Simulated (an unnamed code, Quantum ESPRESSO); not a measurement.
# CsI (Fm-3m): Raman and infrared activity, part 2 of 3

Wanted: vibrational spectra of CsI (Fm-3m) from linear and non-linear response.

Quantum ESPRESSO 8.0 development, patched; DFT LDA, scalar-relativistic, plane waves, PseudoDojo norm-conserving pseudopotentials.

So far. Step 2 (A probe with smearing): A gap of 3.5 eV opens on this mesh, so the crystal is taken as an insulator; the start stands at -1.3 GPa. Step 4 (Self-consistent run for the response): The cell stands at -0.0030 GPa, close enough for phonons. The relaxed cell has a = 7.455 Å (conventional setting).

## Step 5: Zone-centre response

At q = 0 one unit cell holds all displacements; symmetry groups them into irreducible representations that are solved one by one. The response to a field gives ε∞ and the Born charges, which polar modes need. Third-order response adds the Raman tensors.

ph.in reads:

```
phonons
&inputph
   prefix = 'x'
   outdir = './tmp'
   fildyn = 'g.dyn'
   tr2_ph = 1.0d-18
   epsil = .true.
   lraman = .true.
   elop = .true.
/
0.000000000000 0.000000000000 0.000000000000
```

Command:

```bash
$ OMP_NUM_THREADS=1 mpirun -n 2 ph.x -nk 2 -in ph.in > ph.out
```

The program printed:

```text
[banners, grids, parts of the stress and lines that vanish by symmetry left out]
[banner, memory and clock lines left out]
Program PHONON v.8.0dev

     Dynamical matrices for q-points given in input
     (   1q-points):
       N         xq(1)         xq(2)         xq(3)
       1   0.000000000   0.000000000   0.000000000

     ./tmp/x.save/

     IMPORTANT: XC functional enforced from input :
     Exchange-correlation= PW
                           (   1   4   0   0   0   0   0)
     Any further DFT definition will be discarded
     Please, verify this is what you really want

     G-vector sticks info

     Reading collected, re-writing distributed wavefunctions in ./tmp/

     Number and degeneracy of irreps per q-point
       N         xq(1)         xq(2)         xq(3)   N irreps
       1   0.000000000   0.000000000   0.000000000       2
        3   3

     Calculation of q =    0.0000000   0.0000000   0.0000000

     phonons

     bravais-lattice index     =            2
     lattice parameter (alat)  =      14.0883  a.u.
     unit-cell volume          =     699.0647 (a.u.)^3
     number of atoms/cell      =            2
     number of atomic types    =            2
     kinetic-energy cut-off    =      70.0000  Ry
     charge density cut-off    =     280.0000  Ry
     convergence threshold     =      1.0E-18
     beta                      =       0.7000
     number of iterations used =            4
     Exchange-correlation= PW
                           (   1   4   0   0   0   0   0)

     celldm(1)=   14.08832  celldm(2)=    0.00000  celldm(3)=    0.00000
     celldm(4)=    0.00000  celldm(5)=    0.00000  celldm(6)=    0.00000

     crystal axes: (cart. coord. in units of alat)
               a(1) = ( -0.5000  0.0000  0.5000 )
               a(2) = (  0.0000  0.5000  0.5000 )
               a(3) = ( -0.5000  0.5000  0.0000 )

     reciprocal axes: (cart. coord. in units 2 pi/alat)
               b(1) = ( -1.0000 -1.0000  1.0000 )
               b(2) = (  1.0000  1.0000  1.0000 )
               b(3) = ( -1.0000  1.0000 -1.0000 )

     Atoms inside the unit cell:

     Cartesian axes

     site n.  atom      mass           positions (alat units)
        1  Cs    132.9055   tau(    1) = (    0.00000    0.00000    0.00000  )
        2  I     126.9045   tau(    2) = (   -0.50000    0.50000    0.50000  )

     Computing dynamical matrix for
                    q = (   0.0000000   0.0000000   0.0000000 )

     49 Sym.Ops. (with q -> -q+G )

     G cutoff = 1407.7208  (  55345 G-vectors)     FFT grid: ( 54, 54, 54)
     number of k points=     8
                       cart. coord. in units 2pi/alat
        k(    1) = (   0.0000000   0.0000000   0.0000000), wk =   0.0312500
        k(    2) = (  -0.2500000   0.2500000  -0.2500000), wk =   0.2500000
        k(    3) = (   0.5000000  -0.5000000   0.5000000), wk =   0.1250000
        [... further k-points left out ...]

     PseudoPot. # 1 for Cs read from file:
     ./pseudo/Cs.upf
     Pseudo is Norm-conserving + core correction, Zval =  9.0

     PseudoPot. # 2 for I  read from file:
     ./pseudo/I.upf
     Pseudo is Norm-conserving + core correction, Zval =  7.0

     Mode symmetry, O_h (m-3m)  point group:

     Electric field:
     Dielectric constant
     Born effective charges as d Force / d E
     Raman tensor
     Electro-optic tensor

     Atomic displacements:
     There are    2 irreducible representations

     Representation     1      3 modes -  To be done

     Representation     2      3 modes -  To be done

     Alpha used in Ewald sum =   2.8000

     Electric Fields Calculation

     The passes end when |ddv_scf|^2 is under  3.5E-20 (on this mesh; tr2_ph alone asks  1.0E-18)

      iter #   1   av.it.:   5.9
      thresh= 1.000E-02 alpha_mix =  0.700 |ddv_scf|^2 =  6.117E-08

      [... iterations left out ...]
      iter #   8   av.it.:  12.6
      thresh= 2.003E-10 alpha_mix =  0.700 |ddv_scf|^2 =  2.700E-20

     End of electric fields calculation

          Dielectric constant in cartesian axis

          (       3.061367297       0.000000000       0.000000000 )
          (       0.000000000       3.061367297      -0.000000000 )
          (       0.000000000      -0.000000000       3.061367297 )

          Effective charges (d Force / dE) in cartesian axis without acoustic sum rule applied (asr)

           atom    1  Cs    Mean Z*:        1.20560
      Ex  (        1.20560        0.00000        0.00000 )
      Ey  (        0.00000        1.20560       -0.00000 )
      Ez  (        0.00000       -0.00000        1.20560 )
           atom    2  I     Mean Z*:       -1.21560
      Ex  (       -1.21560        0.00000        0.00000 )
      Ey  (        0.00000       -1.21560       -0.00000 )
      Ez  (        0.00000       -0.00000       -1.21560 )

          Effective charges Sum: Mean:       -0.01000
             -0.01000        0.00000        0.00000
              0.00000       -0.01000       -0.00000
              0.00000       -0.00000       -0.01000

          Effective charges (d Force / dE) in cartesian axis with asr applied:
           atom    1  Cs    Mean Z*:        1.21060
      E*x (        1.21060       -0.00000        0.00000 )
      E*y (       -0.00000        1.21060        0.00000 )
      E*z (       -0.00000       -0.00000        1.21060 )
           atom    2  I     Mean Z*:       -1.21060
      E*x (       -1.21060        0.00000        0.00000 )
      E*y (        0.00000       -1.21060       -0.00000 )
      E*z (        0.00000        0.00000       -1.21060 )

     Calling punch_plot_e
     Writing on file  drho

     Computing Pc [DH,Drho] |psi>

     Derivative coefficient:  0.001000    Threshold: 1.00E-12
     Non-scf  u_k: avg # of iterations = 14.9
     Non-scf Du_k: avg # of iterations = 29.2

          Dielectric constant from finite-differences

          (       3.061350454       0.000000000       0.000000000 )
          (       0.000000000       3.061350454      -0.000000000 )
          (       0.000000000      -0.000000000       3.061350454 )

              Electro-optic tensor is defined as
            the derivative of the dielectric tensor
              with respect to one electric field
                 units are Rydberg a.u.

            to obtain the static chi^2 multiply by 1/2

            to convert to pm/Volt multiply per 2.7502

          Electro-optic tensor in cartesian axis:

          (       0.000000000      -0.000000000       0.000000000 )
          (       0.000000000      -0.000000000       0.000000000 )
          (       0.000000000       0.000000000      -0.000000000 )

          (       0.000000000      -0.000000000       0.000000000 )
          (      -0.000000000       0.000000000      -0.000000000 )
          (       0.000000000       0.000000000       0.000000000 )

          (      -0.000000000      -0.000000000      -0.000000000 )
          (       0.000000000      -0.000000000       0.000000000 )
          (      -0.000000000       0.000000000      -0.000000000 )

          Electro-optic tensor: contribution #   1

          (      -0.000000000      -0.000000000      -0.000000000 )
          (      -0.000000000      -0.000000000      -0.000000000 )
          (      -0.000000000      -0.000000000      -0.000000000 )

          (       0.000000000      -0.000000000       0.000000000 )
          (      -0.000000000      -0.000000000      -0.000000000 )
          (       0.000000000      -0.000000000       0.000000000 )

          (      -0.000000000       0.000000000      -0.000000000 )
          (       0.000000000       0.000000000      -0.000000000 )
          (      -0.000000000      -0.000000000       0.000000000 )

          Electro-optic tensor: contribution #   2

          (      -0.000000000       0.000000000      -0.000000000 )
          (       0.000000000      -0.000000000      -0.000000000 )
          (      -0.000000000      -0.000000000       0.000000000 )

          (       0.000000000       0.000000000       0.000000000 )
          (      -0.000000000      -0.000000000      -0.000000000 )
          (       0.000000000      -0.000000000       0.000000000 )

          (      -0.000000000      -0.000000000      -0.000000000 )
          (       0.000000000      -0.000000000      -0.000000000 )
          (      -0.000000000      -0.000000000      -0.000000000 )

     Computing Second order response

      iter #   1   av.it.:   9.0
      thresh= 1.000E-02 alpha_mix =  0.700 |ddv_scf|^2 =  1.371E-07

      [... iterations left out ...]
      iter #  10   av.it.:  13.0
      thresh= 2.615E-11 alpha_mix =  0.700 |ddv_scf|^2 =  1.367E-21

          Raman tensor (au^-1) in cartesian axis

           atom      1
          (      -0.000000000       0.000000000      -0.000000000 )
          (       0.000000000      -0.000000000      -0.000000000 )
          (       0.000000000       0.000000000      -0.000000000 )

          (      -0.000000000       0.000000000      -0.000000000 )
          (      -0.000000000      -0.000000000      -0.000000000 )
          (       0.000000000       0.000000000      -0.000000000 )

          (       0.000000000      -0.000000000       0.000000000 )
          (       0.000000000       0.000000000      -0.000000000 )
          (       0.000000000      -0.000000000       0.000000000 )

           atom      2
          (       0.000000000      -0.000000000       0.000000000 )
          (      -0.000000000       0.000000000      -0.000000000 )
          (       0.000000000      -0.000000000       0.000000000 )

          (       0.000000000      -0.000000000       0.000000000 )
          (      -0.000000000      -0.000000000      -0.000000000 )
          (       0.000000000       0.000000000       0.000000000 )

          (      -0.000000000      -0.000000000      -0.000000000 )
          (       0.000000000       0.000000000       0.000000000 )
          (      -0.000000000      -0.000000000      -0.000000000 )

     Raman tensor (A^2)

     atom #    1    pol.  1
     -0.162790129311E-20      0.777440986949E-21     -0.307110666115E-20
      0.187702602926E-20     -0.115971859932E-21     -0.665764381089E-21
      0.352640359274E-20      0.373257578817E-20     -0.341472698688E-20
     atom #    1    pol.  2
     -0.528316250800E-21      0.297661107158E-20     -0.527027674578E-20
     -0.252131414000E-20     -0.341472698688E-20     -0.396451950803E-20
[...]
atom #    1    pol.  3
[...]
atom #    2    pol.  1
[...]
atom #    2    pol.  2
[...]
atom #    2    pol.  3
[...]
-0.501685675556E-20     -0.377982358296E-20     -0.817816375222E-20

     Representation #   1 modes #   1   2   3

     Self-consistent Calculation

     The passes end when |ddv_scf|^2 is under  3.5E-20 (on this mesh; tr2_ph alone asks  1.0E-18)

      iter #   1   av.it.:   5.0
      thresh= 1.000E-02 alpha_mix =  0.700 |ddv_scf|^2 =  4.287E-08

      [... iterations left out ...]
      iter #   8   av.it.:  12.8
      thresh= 2.010E-10 alpha_mix =  0.700 |ddv_scf|^2 =  2.895E-20

     End of self-consistent calculation

     Convergence has been achieved

     Representation #   2 modes #   4   5   6

     Self-consistent Calculation

     The passes end when |ddv_scf|^2 is under  3.5E-20 (on this mesh; tr2_ph alone asks  1.0E-18)

      iter #   1   av.it.:   5.5
      thresh= 1.000E-02 alpha_mix =  0.700 |ddv_scf|^2 =  8.071E-08

      [... iterations left out ...]
      iter #   9   av.it.:  12.7
      thresh= 3.520E-11 alpha_mix =  0.700 |ddv_scf|^2 =  1.588E-21

     End of self-consistent calculation

     Convergence has been achieved

     Number of q in the star =    1
     List of q in the star:
          1   0.000000000   0.000000000   0.000000000

          Dielectric constant in cartesian axis

          (       3.061367297       0.000000000       0.000000000 )
          (       0.000000000       3.061367297      -0.000000000 )
          (       0.000000000      -0.000000000       3.061367297 )

          Effective charges (d Force / dE) in cartesian axis without acoustic sum rule applied (asr)

           atom    1  Cs    Mean Z*:        1.20560
      Ex  (        1.20560        0.00000        0.00000 )
      Ey  (        0.00000        1.20560       -0.00000 )
      Ez  (        0.00000       -0.00000        1.20560 )
           atom    2  I     Mean Z*:       -1.21560
      Ex  (       -1.21560        0.00000        0.00000 )
      Ey  (        0.00000       -1.21560       -0.00000 )
      Ez  (        0.00000       -0.00000       -1.21560 )

          Effective charges Sum: Mean:       -0.01000
             -0.01000        0.00000        0.00000
              0.00000       -0.01000       -0.00000
              0.00000       -0.00000       -0.01000

          Effective charges (d Force / dE) in cartesian axis with asr applied:
           atom    1  Cs    Mean Z*:        1.21060
      E*x (        1.21060       -0.00000        0.00000 )
      E*y (       -0.00000        1.21060        0.00000 )
      E*z (       -0.00000       -0.00000        1.21060 )
           atom    2  I     Mean Z*:       -1.21060
      E*x (       -1.21060        0.00000        0.00000 )
      E*y (        0.00000       -1.21060       -0.00000 )
      E*z (        0.00000        0.00000       -1.21060 )

     Diagonalizing the dynamical matrix

     q = (    0.000000000   0.000000000   0.000000000 )

 **************************************************************************
     freq (    1) =       0.005967 [THz] =       0.199045 [cm-1]
     freq (    2) =       0.005967 [THz] =       0.199045 [cm-1]
     freq (    3) =       0.005967 [THz] =       0.199045 [cm-1]
     freq (    4) =       2.147551 [THz] =      71.634594 [cm-1]
     freq (    5) =       2.147551 [THz] =      71.634594 [cm-1]
     freq (    6) =       2.147551 [THz] =      71.634594 [cm-1]
 **************************************************************************

     Mode symmetry, O_h (m-3m)  point group:

     freq (   1-   3) =          0.2  [cm-1]   --> T_1u G_15  G_4- I
     freq (   4-   6) =         71.6  [cm-1]   --> T_1u G_15  G_4- I
```

Read from the output:

```
miss of the charge sum rule                                       : 0.01000 e
largest acoustic frequency at the zone centre before the sum rule : 0.2 cm⁻¹
highest optical zone-centre mode (no LO-TO term)                  : 71.63 cm⁻¹
lowest optical zone-centre mode                                   : 71.63 cm⁻¹
mean high-frequency dielectric constant                           : 3.061
largest Born charge in size (third of the trace)                  : 1.216 e
```

Born charge (rows field, columns displacement), before the sum rule (e), principal values of the symmetric part by kind of site:

```
atom  atoms with these values    low  middle   high   mean
 Cs1                        1   1.21    1.21   1.21   1.21
  I2                        1  -1.22   -1.22  -1.22  -1.22
```

In full for Cs1:

```
1.21 0.00 0.00
0.00 1.21 0.00
0.00 0.00 1.21
```

High-frequency dielectric tensor:

```
3.06 0.00 0.00
0.00 3.06 0.00
0.00 0.00 3.06
```

The acoustic modes at Γ come out as far as 0.2 cm⁻¹ from zero, where they should vanish, a small numerical error; the Born charges miss their sum rule by 0.010 e, which is good.

## Step 6: Modes with the sum rule

A rigid shift of the crystal must cost nothing, but grids and finite bases break this; the acoustic sum rule is imposed before the matrix is diagonalised again. With Born charges the intensities follow, and the static dielectric tensor.

dynmat.in reads:

```
&input
   fildyn = 'g.dyn'
   asr = 'simple'
   fileig = 'dynmat.eig'
   lperm = .true.
/
```

Command:

```bash
$ dynmat.x -in dynmat.in > dynmat.out
```

The program printed:

```text
[banner, memory and clock lines left out]
Program DYNMAT v.8.0dev

     Reading Dynamical Matrix from file g.dyn
     ...Force constants read
     ...epsilon and Z* read
     ...Raman cross sections read
     A direction for q was not specified:TO-LO splitting will be absent

     Polarizability (A^3 units)
     multiply by 0.592725 for Clausius-Mossotti correction (not under assume_isolated = 'mt')
        16.992852    0.000000    0.000000
         0.000000   16.992852   -0.000000
         0.000000   -0.000000   16.992852

     IR activities are in (D/A)^2/amu units

# mode   [cm-1]    [THz]      IR
    1     -0.00   -0.0000    0.0000
    2     -0.00   -0.0000    0.0000
    3      0.00    0.0000    0.0000
    4     71.63    2.1475    0.5208
    5     71.63    2.1475    0.5208
    6     71.63    2.1475    0.5208

Electronic dielectric permittivity tensor (relative, adimensional)
         3.061367    0.000000    0.000000
         0.000000    3.061367   -0.000000
         0.000000   -0.000000    3.061367

 ... with zone-center polar mode contributions
         5.151116   -0.000000    0.000000
        -0.000000    5.151116   -0.000000
         0.000000   -0.000000    5.151116
```

Numbers from this step:

```
mean static dielectric constant : 5.151
```

Unit eigenvectors of the mass-weighted matrix after the sum rule; no LO-TO term. The modes at Γ (shares of kinetic energy by element, %):

```
mode  frequency (cm⁻¹)  symmetry  Cs %  I %
   1               0.0  acoustic    51   49
   2               0.0  acoustic    51   49
   3               0.0  acoustic    51   49
   4              71.6       T1u    49   51
   5              71.6       T1u    49   51
   6              71.6       T1u    49   51
```

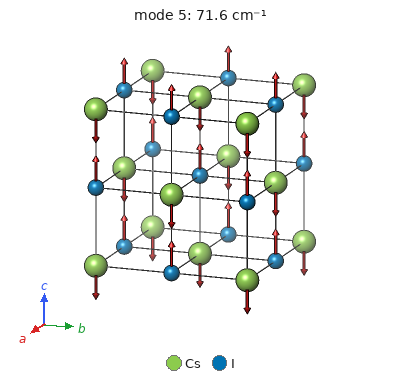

Displacement patterns of mode 5 at Γ; arrows are exaggerated. Some periodic images of atoms are drawn too.

Degenerate modes summed, no LO-TO term. Infrared lines, with heights relative to the strongest:

```
position (cm⁻¹)  lines merged  label  IR intensity, relative
             72             3    T1u                     100
```

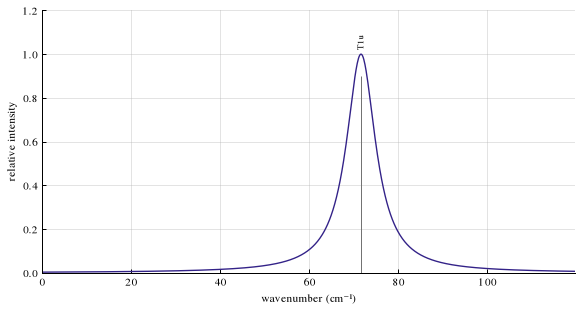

The infrared spectrum, broadened with Lorentzians of width 8 cm⁻¹; bars mark the lines.

Static dielectric tensor (ions relaxed, fixed cell):

```
5.15 0.00 0.00
0.00 5.15 0.00
0.00 0.00 5.15
```

The rule moves no optical mode by more than 0.1 cm⁻¹.

## Step 7: Sum rules set otherwise (asr no)

Without the rule the raw error of the acoustic modes shows.

dynmat.in reads:

```
&input
   fildyn = 'g.dyn'
   asr = 'no'
   fileig = 'dynmat.eig'
   lperm = .true.
/
```

Command:

```bash
$ dynmat.x -in dynmat.in > dynmat.out
```

The program printed:

```text
[banner, memory and clock lines left out]
Program DYNMAT v.8.0dev

     Reading Dynamical Matrix from file g.dyn
     ...Force constants read
     ...epsilon and Z* read
     ...Raman cross sections read
     A direction for q was not specified:TO-LO splitting will be absent

     Polarizability (A^3 units)
     multiply by 0.592725 for Clausius-Mossotti correction (not under assume_isolated = 'mt')
        16.992852    0.000000    0.000000
         0.000000   16.992852   -0.000000
         0.000000   -0.000000   16.992852

     IR activities are in (D/A)^2/amu units

# mode   [cm-1]    [THz]      IR
    1      0.20    0.0059    0.0000
    2      0.20    0.0059    0.0000
    3      0.20    0.0059    0.0000
    4     71.63    2.1476    0.5209
    5     71.63    2.1476    0.5209
    6     71.63    2.1476    0.5209

Electronic dielectric permittivity tensor (relative, adimensional)
         3.061367    0.000000    0.000000
         0.000000    3.061367   -0.000000
         0.000000   -0.000000    3.061367

 ... with zone-center polar mode contributions
         5.151502   -0.000000   -0.000000
        -0.000000    5.151502   -0.000000
        -0.000000   -0.000000    5.151502
```

Numbers from this step:

```yaml
mean_static_dielectric_constant: 5.152
```

Zone-centre frequencies as printed; negative means imaginary. Modes:

```
mode  frequency (cm⁻¹)
   1               0.2
   2               0.2
   3               0.2
   4             71.63
   5             71.63
   6             71.63
```

Against the first rule no mode moves by more than 0.3 cm⁻¹.

[end of part 2 of 3]

[Host names and launcher messages were left out of these logs when they were recorded.]

[Logs are printed without paths, hosts, clocks, repeated set-up lines and the standing remarks that a program may print on its own settings, such as how far it seeks lower states.]

[Hosts, paths, dates, database ids (printed as entryN), source tags and the programs' standing remarks are cut or masked in the printed files.]
